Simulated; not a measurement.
**CH6BNSi: single points with varied inputs**

Aim: run CH6BNSi under a spread of inputs, and see what each costs and gives.

Method: the settings change from run to run; program: unnamed code, Gaussian basis.

### Step 1. The molecule

An earlier PBE0-D4 in a triple-zeta def2 set relaxation fixed the geometry.

10 atoms, charge 0, spin multiplicity 1.

Atoms are counted from 1 here; the program's logs count them from 0.

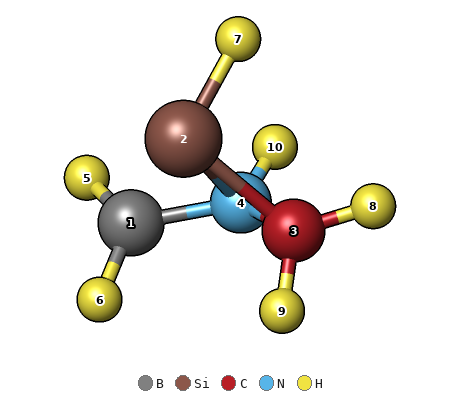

The geometry (boron grey, silicon brown, carbon red, nitrogen blue, hydrogen yellow); atoms are numbered from 1 in the order of the file.

### Step 2. PBE-QIDH/aug-pcseg-2

Set apart from the defaults: atoms shaken by 0.08 Å.

Contents of in.yaml:

```yaml
crystal:
  periodic: [false, false, false]
  atoms:
    - {symbol: B, position_ang: [-1.090232, 0.185698, -0.785039]}
    - {symbol: Si, position_ang: [0.433440, 1.206455, 0.531944]}
    - {symbol: C, position_ang: [0.481120, -0.541879, 1.107679]}
    - {symbol: N, position_ang: [0.011161, -0.539961, -0.416907]}
    - {symbol: H, position_ang: [-1.266721, 0.547324, -1.859127]}
    - {symbol: H, position_ang: [-2.044031, 0.322731, -0.015658]}
    - {symbol: H, position_ang: [1.714589, 1.212537, -0.263141]}
    - {symbol: H, position_ang: [1.319121, -1.187040, 1.222377]}
    - {symbol: H, position_ang: [-0.237503, -0.852489, 1.574061]}
    - {symbol: H, position_ang: [0.697370, -0.766006, -1.005084]}
basis:
  gaussian: {orbitals: aug-pcseg-2}
hamiltonian: {xc: {name: PBE-QIDH}}
output: {forces: true}
```

Launch:

```console
$ dft run in.yaml --threads 2 --pin off --events-out ev --progress --plain --max-ram 4352MiB
```

Output, cut to the lines that bear on the results:

```text
Functional definition: PBE-QIDH
  name "PBE-QIDH"
  cite "Brémond, Sancho-García, Pérez-Jiménez & Adamo, J. Chem. Phys. 141, 031101 (2014) doi:10.1063/1.4890314"
  cite "Perdew, Burke & Ernzerhof, Phys. Rev. Lett. 77, 3865 (1996) doi:10.1103/PhysRevLett.77.3865"
[...]
1968 factors; integrals over basis functions are off by at most 9.6e-4 eV
[...]
mean field -11161.29813388 eV, -410.1701410203 hartree, gradient 5.3e-6 eV, S^2 0.000000; 0 other end points of the search recorded, 0 dependent functions left out
8 core orbitals not correlated: weight in the atoms' cores, before any rotation towards them, 1.000 or more for the frozen orbitals, at most 0.000 for the correlated occupied ones
reference -11161.29815184 eV, -410.1701416803 hartree; 11, 11 occupied and 307, 307 virtual orbitals, 1968 factors
second order -18.84041703 eV of doubles, -0.00000000 eV of singles
[...]
Total energy: -11167.57829085 eV, -410.4009325322 hartree
Atom 0 at    -1.090232     0.185698    -0.785039 Å, force    -3.265502     1.344290     0.877170 eV/Å
Atom 1 at     0.433440     1.206455     0.531944 Å, force     0.319861     1.062084    -0.480046 eV/Å
Atom 2 at     0.481120    -0.541879     1.107679 Å, force     6.290917     2.199236    -7.268093 eV/Å
Atom 3 at     0.011161    -0.539961    -0.416907 Å, force    -0.420717    -0.282310     5.547992 eV/Å
Atom 4 at    -1.266721     0.547324    -1.859127 Å, force     0.135858     0.163289    -1.195422 eV/Å
Atom 5 at    -2.044031     0.322731    -0.015658 Å, force     0.815440    -0.346017    -0.306469 eV/Å
Atom 6 at     1.714589     1.212537    -0.263141 Å, force     0.139716     0.000174     0.222540 eV/Å
Atom 7 at     1.319121    -1.187040     1.222377 Å, force     0.728856    -0.080350    -0.056872 eV/Å
Atom 8 at    -0.237503    -0.852489     1.574061 Å, force    -7.976289    -3.156301     5.390693 eV/Å
Atom 9 at     0.697370    -0.766006    -1.005084 Å, force     3.231859    -0.904095    -2.731493 eV/Å
Dipole moment:     0.357737    -0.432475     0.098350 e Å
```

It took 55 s on 2 threads of Arm Neoverse V1, shared host; peak memory 1.4 GiB.

Largest force 10.131 eV/Å, dipole 2.74 D.

### Step 3. MP2/def2-TZVPD

Set apart from the defaults: atoms shaken by 0.08 Å, the search for lower states set to off.

Contents of in.yaml:

```yaml
crystal:
  periodic: [false, false, false]
  atoms:
    - {symbol: B, position_ang: [-1.125088, 0.164985, -0.546884]}
    - {symbol: Si, position_ang: [0.501597, 1.432371, 0.592881]}
    - {symbol: C, position_ang: [0.378001, -0.644318, 0.933145]}
    - {symbol: N, position_ang: [0.011541, -0.430218, -0.373533]}
    - {symbol: H, position_ang: [-1.200464, 0.627509, -1.863825]}
    - {symbol: H, position_ang: [-2.050452, 0.195374, 0.091428]}
    - {symbol: H, position_ang: [1.808311, 1.239395, -0.260502]}
    - {symbol: H, position_ang: [1.485259, -1.213663, 1.187611]}
    - {symbol: H, position_ang: [-0.314279, -0.920307, 1.671202]}
    - {symbol: H, position_ang: [0.681715, -0.697798, -1.081981]}
basis:
  gaussian: {orbitals: def2-TZVPD}
hamiltonian: {xc: {name: HF}}
correlation: {method: mp2}
scf: {lower_state_search: off}
```

The command is unchanged.

Output, cut to the lines that bear on the results:

```text
Functional definition: HF
  name "HF"
  cite "Fock, Z. Phys. 61, 126 (1930) doi:10.1007/BF01340294"
  parent pbe
[...]
1418 factors; integrals over basis functions are off by at most 9.0e-4 eV
[...]
mean field -11139.03971167 eV, -409.3521590916 hartree, gradient 2.0e-6 eV, S^2 0.000000; 0 other end points of the search recorded, 0 dependent functions left out
8 core orbitals not correlated: weight in the atoms' cores, before any rotation towards them, 1.000 or more for the frozen orbitals, at most 0.000 for the correlated occupied ones
reference -11139.03971167 eV, -409.3521590916 hartree; 11, 11 occupied and 189, 189 virtual orbitals, 1418 factors
second order -16.48952916 eV of doubles, -0.00000000 eV of singles
Total energy: -11155.52924083 eV, -409.9581381112 hartree
Checks for a lower state left out: stability, starts, cluster_reference, orbital_swaps, neighbouring_geometries, increment
```

It took 3 s on 2 threads of Arm Neoverse V1, shared host; peak memory 0.5 GiB.

### Step 4. HF/aug-cc-pVTZ

Set apart from the defaults: unrestricted orbitals, a grid of angular degree 23.

Contents of in.yaml:

```yaml
crystal:
  periodic: [false, false, false]
  atoms:
    - {symbol: B, position_ang: [-1.143596, 0.276802, -0.747974]}
    - {symbol: Si, position_ang: [0.448451, 1.284113, 0.474779]}
    - {symbol: C, position_ang: [0.465181, -0.564666, 0.999469]}
    - {symbol: N, position_ang: [0.032154, -0.503974, -0.377190]}
    - {symbol: H, position_ang: [-1.276262, 0.554041, -1.900228]}
    - {symbol: H, position_ang: [-2.035894, 0.298328, 0.047566]}
    - {symbol: H, position_ang: [1.788793, 1.293776, -0.236857]}
    - {symbol: H, position_ang: [1.393301, -1.106256, 1.142050]}
    - {symbol: H, position_ang: [-0.333107, -0.877354, 1.666303]}
    - {symbol: H, position_ang: [0.743879, -0.706009, -1.064917]}
basis:
  gaussian: {orbitals: aug-cc-pVTZ, final_grid: {core_spheres: 8, valence_spheres: 7, degree: 23}}
magnetization: {spin_polarized: true, initial_magnetization: 0}
hamiltonian: {xc: {name: HF}}
```

The command is unchanged.

Output:

```text
Functional definition: HF
  name "HF"
  cite "Fock, Z. Phys. 61, 126 (1930) doi:10.1007/BF01340294"
  parent pbe
  exchange = exact_x
  correlation = 0
1594 factors; their error is unknown
mean field evaluation 1: about -11136.8977 eV, gradient 2.7e1 eV
mean field evaluation 2: about -11139.4719 eV, gradient 1.8e1 eV
mean field evaluation 4: about -11141.0055 eV, gradient 9.0e-1 eV
mean field evaluation 8: about -11141.0143 eV, gradient 1.2e-1 eV
mean field evaluation 16: about -11137.1110 eV, gradient 2.7e1 eV
mean field evaluation 32: about -11140.7512 eV, gradient 2.5e0 eV
mean field -11141.22276170 eV, -409.4323847004 hartree, gradient 1.1e-5 eV, S^2 0.000000; 0 other end points of the search recorded, 0 dependent functions left out
reference -11141.22276170 eV, -409.4323847004 hartree; 19, 19 occupied and 307, 307 virtual orbitals, 1594 factors
Total energy: -11141.22276170 eV, -409.4323847004 hartree
```

It took 27 s on 2 threads of Arm Neoverse V1, shared host; peak memory 1.4 GiB.

⟨S²⟩ 0.000.

### Step 5. rPW86-PBE/cc-pVTZ-DK

This run has multiplicity 3, D3(BJ) dispersion.

Changes to in.yaml since step 4:

```diff
@@ -14,4 +14,4 @@
 basis:
-  gaussian: {orbitals: aug-cc-pVTZ, final_grid: {core_spheres: 8, valence_spheres: 7, degree: 23}}
-magnetization: {spin_polarized: true, initial_magnetization: 0}
-hamiltonian: {xc: {name: HF}}
+  gaussian: {orbitals: cc-pVTZ-DK}
+magnetization: {spin_polarized: true, initial_magnetization: 2}
+hamiltonian: {xc: {name: rPW86-PBE}, dispersion: d3bj}
```

Same command.

Output:

```text
Functional definition: rPW86-PBE
  name "rPW86-PBE"
  cite "Murray, Lee & Langreth, J. Chem. Theory Comput. 5, 2754 (2009) doi:10.1021/ct900365q"
  cite "Perdew, Burke & Ernzerhof, Phys. Rev. Lett. 77, 3865 (1996) doi:10.1103/PhysRevLett.77.3865"
  parent pbe
  exchange = rpw86_x
  correlation = pbe_c
1185 factors; their error is unknown
mean field evaluation 1: about -11194.9342 eV, gradient 5.5e1 eV
mean field evaluation 2: about -11086.2333 eV, gradient 1.4e2 eV
mean field evaluation 4: about -11208.6559 eV, gradient 1.8e1 eV
mean field evaluation 8: about -11210.1168 eV, gradient 1.3e-1 eV
mean field evaluation 16: about -11210.0750 eV, gradient 5.1e-3 eV
mean field evaluation 32: about -11208.3079 eV, gradient 2.5e0 eV
mean field -11210.07504562 eV, -411.9626594649 hartree, gradient 5.8e-5 eV, S^2 2.004679; 5 other end points of the search recorded, 0 dependent functions left out
reference -11210.07515588 eV, -411.9626635168 hartree; 20, 18 occupied and 188, 190 virtual orbitals, 1185 factors
Total energy: -11210.28870905 eV, -411.9705114510 hartree
Relativity: scalar
```

It took 17 s on 2 threads of Arm Neoverse V1, shared host; peak memory 0.46 GiB.

⟨S²⟩ 2.005.

### Step 6. RPA/def2-SVPD

Set apart from the defaults: charge +1, multiplicity 2, high accuracy.

Changes to in.yaml since step 5:

```diff
@@ -14,4 +14,7 @@
 basis:
-  gaussian: {orbitals: cc-pVTZ-DK}
-magnetization: {spin_polarized: true, initial_magnetization: 2}
-hamiltonian: {xc: {name: rPW86-PBE}, dispersion: d3bj}
+  gaussian: {orbitals: def2-SVPD}
+total_charge: 1
+magnetization: {spin_polarized: true, initial_magnetization: 1}
+hamiltonian: {xc: {name: HF}}
+correlation: {method: rpa}
+accuracy: high
```

Launched as before.

Output:

```text
Functional definition: HF
  name "HF"
  cite "Fock, Z. Phys. 61, 126 (1930) doi:10.1007/BF01340294"
  parent pbe
  exchange = exact_x
  correlation = 0
2717 factors; integrals over basis functions are off by at most 3.7e-9 eV
mean field evaluation 1: about -11120.3606 eV, gradient 3.4e1 eV
mean field evaluation 2: about -11120.4537 eV, gradient 3.4e1 eV
mean field evaluation 4: about -11127.0028 eV, gradient 3.7e0 eV
mean field evaluation 8: about -11127.2133 eV, gradient 3.5e-1 eV
mean field evaluation 16: about -11127.2223 eV, gradient 2.8e-5 eV
mean field evaluation 32: about -11126.4359 eV, gradient 6.6e0 eV
mean field -11127.22229538 eV, -408.9178770531 hartree, gradient 2.8e-8 eV, S^2 0.782874; 3 other end points of the search recorded, 0 dependent functions left out
8 core orbitals not correlated: weight in the atoms' cores, before any rotation towards them, 1.000 or more for the frozen orbitals, at most 0.000 for the correlated occupied ones
reference -11127.22229538 eV, -408.9178770531 hartree; 11, 10 occupied and 113, 114 virtual orbitals, 2717 factors
Total energy: -11143.29405541 eV, -409.5085033404 hartree
```

Run time: 12 s. Hardware: 2 threads of Arm Neoverse V1, shared host; peak memory 0.6 GiB.

⟨S²⟩ 0.783.

### Step 7. B3LYP5/aug-pcseg-2

Options: coordinates scaled by 1.05.

Contents of in.yaml:

```yaml
crystal:
  periodic: [false, false, false]
  atoms:
    - {symbol: B, position_ang: [-1.200775, 0.290642, -0.785373]}
    - {symbol: Si, position_ang: [0.470874, 1.348319, 0.498518]}
    - {symbol: C, position_ang: [0.488440, -0.592900, 1.049442]}
    - {symbol: N, position_ang: [0.033762, -0.529172, -0.396049]}
    - {symbol: H, position_ang: [-1.340075, 0.581743, -1.995240]}
    - {symbol: H, position_ang: [-2.137689, 0.313244, 0.049944]}
    - {symbol: H, position_ang: [1.878233, 1.358465, -0.248700]}
    - {symbol: H, position_ang: [1.462966, -1.161568, 1.199153]}
    - {symbol: H, position_ang: [-0.349762, -0.921222, 1.749618]}
    - {symbol: H, position_ang: [0.781073, -0.741310, -1.118163]}
basis:
  gaussian: {orbitals: aug-pcseg-2}
hamiltonian: {xc: {name: B3LYP5}}
```

Launched as before.

Output, cut to the lines that bear on the results:

```text
Functional definition: B3LYP5
  name "B3LYP5"
  cite "Stephens, Devlin, Chabalowski & Frisch, J. Phys. Chem. 98, 11623 (1994) doi:10.1021/j100096a001"
  cite "Becke, Phys. Rev. A 38, 3098 (1988) doi:10.1103/PhysRevA.38.3098"
  cite "Lee, Yang & Parr, Phys. Rev. B 37, 785 (1988) doi:10.1103/PhysRevB.37.785"
  cite "Vosko, Wilk & Nusair, Can. J. Phys. 58, 1200 (1980) doi:10.1139/p80-159"
[...]
1294 factors; their error is unknown
[...]
mean field -11176.01711423 eV, -410.7110535716 hartree, gradient 6.8e-5 eV, S^2 0.000000; 0 other end points of the search recorded, 0 dependent functions left out
reference -11176.01742349 eV, -410.7110649364 hartree; 19, 19 occupied and 307, 307 virtual orbitals, 1294 factors
Total energy: -11176.01742349 eV, -410.7110649364 hartree
```

It took 8 s on 2 threads of Arm Neoverse V1, shared host; peak memory 0.69 GiB.

### Step 8. wPBEh/def2-mTZVP

This run has density fitting with def2-universal-jkfit, high accuracy.

Contents of in.yaml:

```yaml
crystal:
  periodic: [false, false, false]
  atoms:
    - {symbol: B, position_ang: [-1.143596, 0.276802, -0.747974]}
    - {symbol: Si, position_ang: [0.448451, 1.284113, 0.474779]}
    - {symbol: C, position_ang: [0.465181, -0.564666, 0.999469]}
    - {symbol: N, position_ang: [0.032154, -0.503974, -0.377190]}
    - {symbol: H, position_ang: [-1.276262, 0.554041, -1.900228]}
    - {symbol: H, position_ang: [-2.035894, 0.298328, 0.047566]}
    - {symbol: H, position_ang: [1.788793, 1.293776, -0.236857]}
    - {symbol: H, position_ang: [1.393301, -1.106256, 1.142050]}
    - {symbol: H, position_ang: [-0.333107, -0.877354, 1.666303]}
    - {symbol: H, position_ang: [0.743879, -0.706009, -1.064917]}
basis:
  gaussian: {orbitals: def2-mTZVP, fitting: {mean_field: def2-universal-jkfit}}
hamiltonian: {xc: {name: wPBEh}}
accuracy: high
```

The command is unchanged.

Output, cut to the lines that bear on the results:

```text
Functional definition: wPBEh
  name "wPBEh"
  cite "Heyd, Scuseria & Ernzerhof, J. Chem. Phys. 118, 8207 (2003) doi:10.1063/1.1564060"
  cite "Krukau, Vydrov, Izmaylov & Scuseria, J. Chem. Phys. 125, 224106 (2006) doi:10.1063/1.2404663"
  cite "Heyd & Scuseria, J. Chem. Phys. 120, 7274 (2004) doi:10.1063/1.1668634"
  cite "Ernzerhof & Perdew, J. Chem. Phys. 109, 3313 (1998) doi:10.1063/1.476928"
  cite "Perdew, Burke & Ernzerhof, Phys. Rev. Lett. 77, 3865 (1996) doi:10.1103/PhysRevLett.77.3865"
  parent pbe
[...]
463 factors; integrals over basis functions are off by at most 6.3e-1 eV
463 factors; integrals over basis functions are off by at most 2.5e-10 eV
[...]
mean field -11172.06632604 eV, -410.5658647835 hartree, gradient 4.2e-8 eV, S^2 0.000000; 0 other end points of the search recorded, 0 dependent functions left out
reference -11172.06633000 eV, -410.5658649288 hartree; 19, 19 occupied and 78, 78 virtual orbitals, 463 factors
Total energy: -11172.06633000 eV, -410.5658649288 hartree
```

It took 3.7 s on 2 threads of Arm Neoverse V1, shared host.

### Step 9. RPA/def2-TZVP

Options: a grid of angular degree 11, correlated electrons set to outside_noble_gas, high accuracy.

Changes to in.yaml since step 8:

```diff
@@ -14,4 +14,5 @@
 basis:
-  gaussian: {orbitals: def2-mTZVP, fitting: {mean_field: def2-universal-jkfit}}
-hamiltonian: {xc: {name: wPBEh}}
+  gaussian: {orbitals: def2-TZVP, final_grid: {core_spheres: 5, valence_spheres: 4, degree: 11}}
+hamiltonian: {xc: {name: HF}}
+correlation: {method: rpa, electrons: outside_noble_gas}
 accuracy: high
```

The command is unchanged.

Output:

```text
Functional definition: HF
  name "HF"
  cite "Fock, Z. Phys. 61, 126 (1930) doi:10.1007/BF01340294"
  parent pbe
  exchange = exact_x
  correlation = 0
3112 factors; integrals over basis functions are off by at most 3.9e-9 eV
mean field evaluation 1: about -11137.7774 eV, gradient 3.2e1 eV
mean field evaluation 2: about -11137.9829 eV, gradient 3.2e1 eV
mean field evaluation 4: about -11141.0454 eV, gradient 4.7e0 eV
mean field evaluation 8: about -11141.1305 eV, gradient 3.6e-1 eV
mean field evaluation 16: about -11141.1323 eV, gradient 3.1e-7 eV
mean field -11141.13225065 eV, -409.4290584806 hartree, gradient 2.0e-8 eV, S^2 0.000000; 0 other end points of the search recorded, 0 dependent functions left out
8 core orbitals not correlated: weight in the atoms' cores, before any rotation towards them, 1.000 or more for the frozen orbitals, at most 0.000 for the correlated occupied ones
reference -11141.13225065 eV, -409.4290584806 hartree; 11, 11 occupied and 147, 147 virtual orbitals, 3112 factors
Total energy: -11160.82918894 eV, -410.1529076118 hartree
```

Wall time 16 s (2 threads of Arm Neoverse V1, shared host); peak memory 0.94 GiB.

### Step 10. r2SCANh/aug-pcseg-2

Set apart from the defaults: unrestricted orbitals, atoms shaken by 0.03 Å, a grid of angular degree 47, relativity set to none.

Contents of in.yaml:

```yaml
crystal:
  periodic: [false, false, false]
  atoms:
    - {symbol: B, position_ang: [-1.141626, 0.256472, -0.745388]}
    - {symbol: Si, position_ang: [0.395027, 1.244951, 0.465562]}
    - {symbol: C, position_ang: [0.450137, -0.530775, 1.007251]}
    - {symbol: N, position_ang: [0.024479, -0.543086, -0.337240]}
    - {symbol: H, position_ang: [-1.275549, 0.528322, -1.889928]}
    - {symbol: H, position_ang: [-1.999692, 0.311669, 0.030150]}
    - {symbol: H, position_ang: [1.773687, 1.295887, -0.218451]}
    - {symbol: H, position_ang: [1.409082, -1.122448, 1.150941]}
    - {symbol: H, position_ang: [-0.314766, -0.888612, 1.656834]}
    - {symbol: H, position_ang: [0.749075, -0.650763, -1.039363]}
basis:
  gaussian: {orbitals: aug-pcseg-2, final_grid: {core_spheres: 20, valence_spheres: 16, degree: 47}}
magnetization: {spin_polarized: true, initial_magnetization: 0}
hamiltonian: {xc: {name: r2SCANh}, pseudopotentials: {relativity: none}}
output: {forces: true}
```

Same command.

Output, cut to the lines that bear on the results:

```text
Functional definition: r2SCANh
  name "r2SCANh"
  cite "Bursch, Neugebauer, Ehlert & Grimme, J. Chem. Phys. 156, 134105 (2022) doi:10.1063/5.0086040"
  cite "Furness, Kaplan, Ning, Perdew & Sun, J. Phys. Chem. Lett. 11, 8208 (2020) doi:10.1021/acs.jpclett.0c02405"
  cite "Furness, Kaplan, Ning, Perdew & Sun, J. Phys. Chem. Lett. 11, 9248 (2020) doi:10.1021/acs.jpclett.0c03077"
  parent r2scan
[...]
1284 factors; their error is unknown
[...]
mean field -11176.29814358 eV, -410.7213812096 hartree, gradient 3.7e-5 eV, S^2 0.000000; 0 other end points of the search recorded, 0 dependent functions left out
[...]
reference -11176.29816691 eV, -410.7213820669 hartree; 19, 19 occupied and 307, 307 virtual orbitals, 1284 factors
Total energy: -11176.29816691 eV, -410.7213820669 hartree
Atom 0 at    -1.141626     0.256472    -0.745388 Å, force     0.478717     0.032326    -0.209057 eV/Å
Atom 1 at     0.395027     1.244951     0.465562 Å, force     0.501027     1.088427    -0.300050 eV/Å
Atom 2 at     0.450137    -0.530775     1.007251 Å, force     2.160106    -1.990549     1.200485 eV/Å
Atom 3 at     0.024479    -0.543086    -0.337240 Å, force    -0.304659     0.341258    -1.927392 eV/Å
Atom 4 at    -1.275549     0.528322    -1.889928 Å, force     0.068413    -0.048047    -0.120667 eV/Å
Atom 5 at    -1.999692     0.311669     0.030150 Å, force    -0.739957    -0.087396     0.531064 eV/Å
Atom 6 at     1.773687     1.295887    -0.218451 Å, force    -0.360834    -0.010606     0.116438 eV/Å
Atom 7 at     1.409082    -1.122448     1.150941 Å, force    -1.226793     0.993926    -0.070201 eV/Å
Atom 8 at    -0.314766    -0.888612     1.656834 Å, force    -0.523309    -0.090025     0.506436 eV/Å
Atom 9 at     0.749075    -0.650763    -1.039363 Å, force    -0.052712    -0.229314     0.272944 eV/Å
Dipole moment:     0.336936    -0.356253     0.070727 e Å
```

Wall time 37 s (2 threads of Arm Neoverse V1, shared host); peak memory 1.3 GiB.

Largest force 3.173 eV/Å, dipole 2.38 D, ⟨S²⟩ 0.000.

### Step 11. All runs side by side

```csv
level,charge,multiplicity,geometry,functions,energy (eV),time
PBE-QIDH/aug-pcseg-2,0,1,shaken,326,-11167.578,55 s
MP2/def2-TZVPD,0,1,shaken,208,-11155.529,3 s
HF/aug-cc-pVTZ,0,1,relaxed,326,-11141.223,27 s
rPW86-PBE/cc-pVTZ-DK,0,3,relaxed,208,-11210.289,17 s
RPA/def2-SVPD,1,2,relaxed,132,-11143.294,12 s
B3LYP5/aug-pcseg-2,0,1,scaled,326,-11176.017,8 s
wPBEh/def2-mTZVP,0,1,relaxed,97,-11172.066,3.7 s
RPA/def2-TZVP,0,1,relaxed,166,-11160.829,16 s
r2SCANh/aug-pcseg-2,0,1,shaken,326,-11176.298,37 s
```

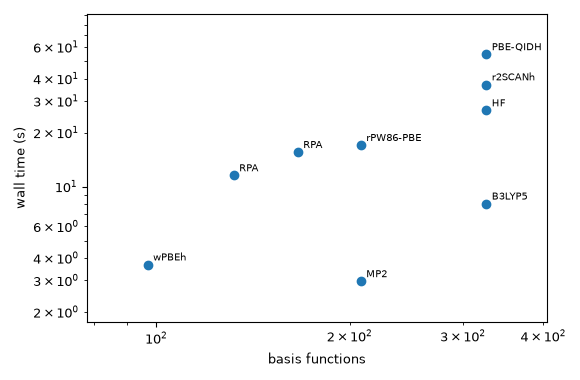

Wall time against the number of basis functions (shared host).

### Step 12. Outcome

| quantity | value |
| --- | --- |
| runs | 9 |
| quickest | MP2/def2-TZVPD, 3 s |
| slowest | PBE-QIDH/aug-pcseg-2, 55 s |
| spread of total energies, same state and geometry | 30.8 eV |

**Reading.** PBE-QIDH/aug-pcseg-2 took 18 times as long as MP2/def2-TZVPD. The jobs differ in tasks and options as well as level. The totals spread over 31 eV; they can't be compared across methods or bases.
